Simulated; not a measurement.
# Relaxation around Na on the B site in BP

Na on the B site in BP, a crystal with space group F4̄3m: charge state +1, in a supercell of 54 atoms whose total spin moment was set to 3 μB. The atoms were relaxed with r²SCAN.

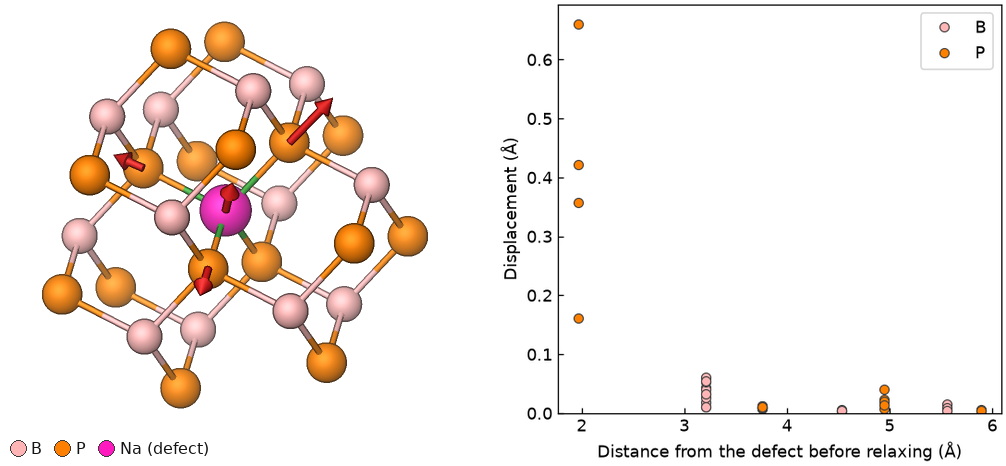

Left: the surroundings of the defect before relaxing, with arrows 2 times as long as the displacements. Right: how far each other atom moves.

The nearest neighbours of the Na atom are four P. Their distance from it grows from 1.96 to 2.39 Å on average. They don't all do so alike: afterwards they lie between 2.31 and 2.50 Å away. Na itself leaves the site's centre by 0.43 Å. The largest displacement of another atom is 0.66 Å; beyond 4.8 Å, half the shortest distance between a defect and its periodic image, no atom moves by more than 0.05 Å.

The run (relaxation of atoms, r2SCAN, spin-polarised, NaB26P27, 54 atoms, charge +1, k-mesh 2×2×2, cutoff 500 eV) took 5.8 min on 4 threads of Intel Xeon 6975P-C (Granite Rapids), shared host.
